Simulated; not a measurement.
## Single-point calculation of Al63Mo (part 1 of 2)

The run: single-point calculation of Al63Mo (defect cell, 64 atoms in the cell). Method and program: DFT PBE, scalar-relativistic, plane waves, PAW, spin-polarised.

The structure derives from a Materials Project entry.

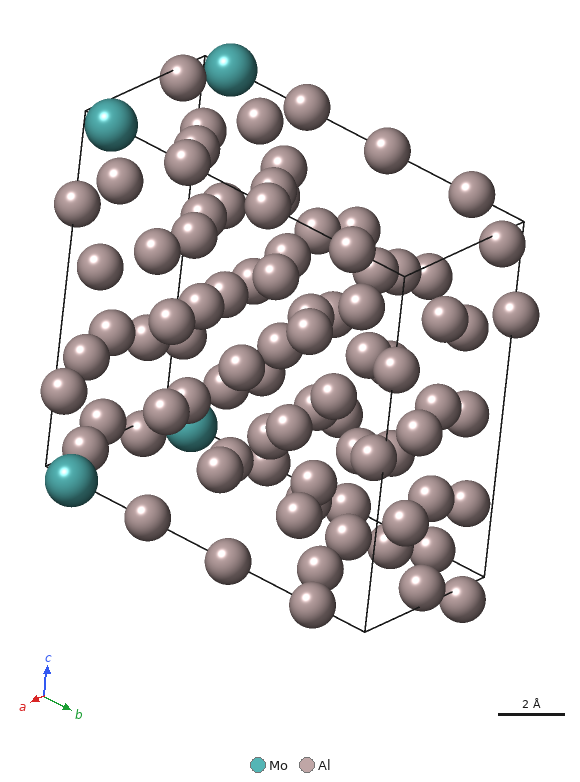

**Figure 1.** The structure (spheres-only view of the cell of the calculation, seen slightly off an axis). An atom can appear more than once, as a periodic image.

**Input**
```yaml
crystal:
  lattice:
    - [-6.364875, 6.364875, 6.364875]
    - [6.364875, -6.364875, 6.364875]
    - [6.364875, 6.364875, -6.364875]
  atoms:
    - { symbol: Mo, position: [0.0035110127, 0.082317208, -0.0012037442] }
    - { symbol: Al, position: [0.0230887223, 0.0372149693, 0.2317601325], spin: 0.01 }
    - { symbol: Al, position: [-0.0493744844, -0.0481756348, 0.4607912278], spin: 0.01 }
    - { symbol: Al, position: [-0.0229016377, -0.0008462594, 0.7336611727] }
    - { symbol: Al, position: [0.0033016227, 0.3202724728, 0.0047153429], spin: 0.01 }
    - { symbol: Al, position: [0.0385491256, 0.2869219372, 0.2476463757] }
    - { symbol: Al, position: [0.0713855507, 0.2432158509, 0.4901217964] }
    - { symbol: Al, position: [0.0265411381, 0.2681904881, 0.733599695] }
    - { symbol: Al, position: [-0.0016438292, 0.5711622008, -0.0013578838] }
    - { symbol: Al, position: [-0.0248783702, 0.5091572335, 0.2238007284] }
    - { symbol: Al, position: [0.0354576258, 0.477190416, 0.4998319714], spin: 0.01 }
    - { symbol: Al, position: [0.0399474935, 0.5219377085, 0.7592965861] }
    - { symbol: Al, position: [0.0001260537, 0.8362790159, -0.0001331872] }
    - { symbol: Al, position: [-0.0331528268, 0.7559674447, 0.209396227] }
    - { symbol: Al, position: [-0.0688809485, 0.6849079531, 0.418040189] }
    - { symbol: Al, position: [-0.0188913551, 0.7306146415, 0.7170008083], spin: 0.01 }
    - { symbol: Al, position: [0.2091949044, 0.0127213199, -0.0245279917] }
    - { symbol: Al, position: [0.2772229155, 0.0170554971, 0.2577618015] }
    - { symbol: Al, position: [0.2140216483, -0.0369730946, 0.4748776594], spin: 0.01 }
    - { symbol: Al, position: [0.1868475218, -0.0762077688, 0.6944452283], spin: 0.01 }
    - { symbol: Al, position: [0.2159004947, 0.2571943109, -0.0305272584] }
    - { symbol: Al, position: [0.2687380843, 0.2632110186, 0.2350455935] }
    - { symbol: Al, position: [0.3052799146, 0.24105772, 0.4876115521] }
    - { symbol: Al, position: [0.2189735376, 0.1775390988, 0.6944952917] }
    - { symbol: Al, position: [0.2501571911, 0.5384308621, 0.0382072329], spin: 0.01 }
    - { symbol: Al, position: [0.269720579, 0.5388840964, 0.303896785] }
    - { symbol: Al, position: [0.3037388451, 0.5025921033, 0.5466301066] }
    - { symbol: Al, position: [0.2807251437, 0.4867401865, 0.777397758] }
    - { symbol: Al, position: [0.2423384046, 0.7929345689, 0.0291697874] }
    - { symbol: Al, position: [0.2370416892, 0.7639346067, 0.2747092311] }
    - { symbol: Al, position: [0.2294382532, 0.7240454934, 0.5067855143] }
    - { symbol: Al, position: [0.2617772901, 0.731425641, 0.7735101465] }
    - { symbol: Al, position: [0.5140001192, -0.0079862477, 0.0454237956] }
    - { symbol: Al, position: [0.520082502, -0.0087165911, 0.2971386553], spin: 0.01 }
    - { symbol: Al, position: [0.4865762565, -0.029649303, 0.5397038283] }
    - { symbol: Al, position: [0.4745466327, -0.0422487974, 0.7789748635], spin: 0.01 }
    - { symbol: Al, position: [0.4174248395, 0.1598741221, -0.0728329602] }
    - { symbol: Al, position: [0.5034627722, 0.2318780437, 0.2163324483] }
    - { symbol: Al, position: [0.5777773708, 0.2652377367, 0.5082350504] }
    - { symbol: Al, position: [0.4869320512, 0.2133766083, 0.7214271308], spin: 0.01 }
    - { symbol: Al, position: [0.4621782864, 0.4263476393, -0.0473144498] }
    - { symbol: Al, position: [0.4797438807, 0.4815344345, 0.228677263] }
    - { symbol: Al, position: [0.5298326339, 0.498037857, 0.4983385117], spin: 0.01 }
    - { symbol: Al, position: [0.523292336, 0.4869874738, 0.7435409005] }
    - { symbol: Al, position: [0.4842365627, 0.7470412658, 0.0697991221] }
    - { symbol: Al, position: [0.4905760182, 0.7526520141, 0.3150832913] }
    - { symbol: Al, position: [0.5131187679, 0.7575694002, 0.5901607178] }
    - { symbol: Al, position: [0.5221487303, 0.7521854636, 0.8274485672], spin: 0.01 }
    - { symbol: Al, position: [0.7703408767, 0.0353294404, 0.028579098] }
    - { symbol: Al, position: [0.7705412956, 0.0075046324, 0.2746465149] }
    - { symbol: Al, position: [0.7474844251, 0.0105652381, 0.5263848317], spin: 0.01 }
    - { symbol: Al, position: [0.7632065841, 0.045829044, 0.7871099274] }
    - { symbol: Al, position: [0.7033991265, 0.242102361, -0.0392712866] }
    - { symbol: Al, position: [0.7801758699, 0.2654047441, 0.2430630574], spin: 0.01 }
    - { symbol: Al, position: [0.8218613182, 0.2659387164, 0.5034257621], spin: 0.01 }
    - { symbol: Al, position: [0.7782517255, 0.2890357839, 0.7500813957], spin: 0.01 }
    - { symbol: Al, position: [0.7243788453, 0.4913436304, -0.0378638116] }
    - { symbol: Al, position: [0.6886752544, 0.4403328362, 0.1736574015] }
    - { symbol: Al, position: [0.7547134753, 0.4656522321, 0.4563719635], spin: 0.01 }
    - { symbol: Al, position: [0.7897047625, 0.5482167396, 0.7562170567], spin: 0.01 }
    - { symbol: Al, position: [0.7448661315, 0.7617342679, 0.0267061989] }
    - { symbol: Al, position: [0.698624469, 0.6985575274, 0.2317625952], spin: 0.01 }
    - { symbol: Al, position: [0.7191248455, 0.7358076392, 0.4960275815] }
    - { symbol: Al, position: [0.771322717, 0.8059723843, 0.7891328792] }
magnetization:
  spin_polarized: true
basis:
  ecutwfc: 420
  fft_grid_basis: typed
kpoints:
  mp_grid: { grid: [1, 1, 1] }
hamiltonian:
  xc: pbe
  pseudopotentials: { kind: paw }
scf:
  occupations: { method: gaussian, width: 0.05 }
  n_extra_bands: 23
output:
  forces: true
  stress: false
  eigenvalues: true
  bader: false
  write_density: false
  volumetric_format: npy
  populations: true
  band_densities:
    - { e_range: [-0.25, 0.25] }
    - { e_range: [-1.2, 0.0] }
    - { e_range: [0.0, 1.2] }
    - { e_range: [-1.13, -0.54] }
    - { e_range: [-1.54, -1.3] }
    - { e_range: [1.36, 1.65] }
    - { e_range: [1.9, 2.04] }
  dos:
    e_range: [-30, 8]
    de: 0.02
    method: { smearing: { sigma: 0.03, scheme: gaussian } }
    projected: { site_lists: { Al: [Al], Mo: [Mo] } }
checkpoint:
  read: start.run
  write: ck
  compress: false
  write_wavefunctions: false
  write_every: 100000
```

Command:
```bash
dft run input.yaml --threads 4 --pin off --max-ram 10240MiB --backend cpu --events-out ev --progress --plain --runs-dir out
```

**Output**
```
Warning: the band count 125 (scf.n_extra_bands) hosts the net moment |M| = 0.2000 μB (N_el = 203) but caps the reachable moment at 2·n_bands − N_el = 47.0000 μB, below the 166 bands that the automatic rule leaves for it — a moment growing past the seed, or the majority channel's smearing tail, pins there with fewer empty majority states than that count leaves; raise or omit scf.n_extra_bands unless the cap is intended
Warning: checkpoint.read: spin seed differs: saved 4f6f350dcc26…, current 2a79359daf79…; the loaded state replaces the seed-built initial guess (but the starting_ns of a DFT+U solve that opens without the state's occupation matrices), so the run may converge into the producing seed's basin, or, where the symmetry group that follows from this deck's starting moments and starting_ns does not hold the saved magnetisation, lose that magnetisation at its first build. Where atoms have moved since the state was saved, this difference can also decide whether moments are moved with them. A self-consistent run of this deck without the state starts from its starting moments and, under a DFT+U term, its starting_ns
scf.n_extra_bands = 23 over 102 filled bands (N_el = 203.0): the run solves 125 bands
Engine: dft, aarch64-unknown-linux-gnu
Pseudopotentials: kind: paw
Pseudopotential: Mo, paw, valence charge 14, recommended cutoff 420 eV (normal), Mo.paw
Pseudopotential: Al, paw, valence charge 3, recommended cutoff 420 eV (normal), Al.paw
Functional definition: PBE
  parameter kappa = 0.804
  parameter beta = 0.06672455060314922
  exchange = pbe_x(kappa = kappa, mu = beta*pi^2/3)
  correlation = pbe_c(beta = beta)
Crystal: 64 atoms, lattice volume = 1031.406 Å³
Basis set: ecut = 420 eV, 20209 PW (Γ), exchange–correlation on 150×150×150 points (8 copies of the dense FFT grid, shifted against one another)
Bands: 125, of which v1, the nominal top of the filled ones, is band 102 counted from 1 (101 counted from 0)
Symmetry: 1 space group operations
Space group: P1 (ITA 1), of the structure as read, at distance tolerance 1.0e-4 Å
Magnetic group: BNS 1.1 (UNI 1), of the structure as read, at distance tolerance 1.0e-4 Å
k-points: 1
Non-local potential: Mo, projectors of the file, l = 0: 3, l = 1: 2, l = 2: 2, l = 3: 1
Non-local potential: Al, projectors of the file, l = 0: 2, l = 1: 2, l = 2: 1
PAW form: soft (Blöchl's): semilocal exchange-correlation on the pseudo side does not see the compensation charge
PAW one-centre angular grid: Mo, 590 points (default); XC on 64 Gauss nodes
PAW one-centre angular grid: Al, 110 points (default); XC on 64 Gauss nodes
Initial density: read from a saved state, or passed on in memory by an earlier SCF of this step, an earlier step, the calling program or the single point that the run made first
Stability of the state it starts from, as read at its close in the collinear treatment: not read negative (Ritz values of 1 − χ₀K, real part plus size of imaginary part, from 0.10 to 0.11, by its mixing steps under no symmetry); its run was given moments
Starting moments: Σ|m| = 0.2 μB on 20 of 64 sites; this step starts from the density that it was given
Initial wavefunctions: pseudopotential atomic-orbital guess
Functional: x = pbe(κ = 0.804, μ = 0.2195149727645171), c = pbe(β = 0.06672455060314922)
iter 1 solved again at ethr=1.88e-6 eV; its pass at ethr=3.10e-3 eV (dr2=3.81e-3 eV) is discarded
```

The run behind this (64 atoms in its input, 3 SCF iterations) took 22 s of wall time on 4 threads of Arm Neoverse V1, with a peak memory of 1.9 GiB. The machine was shared, and the program was a development build.
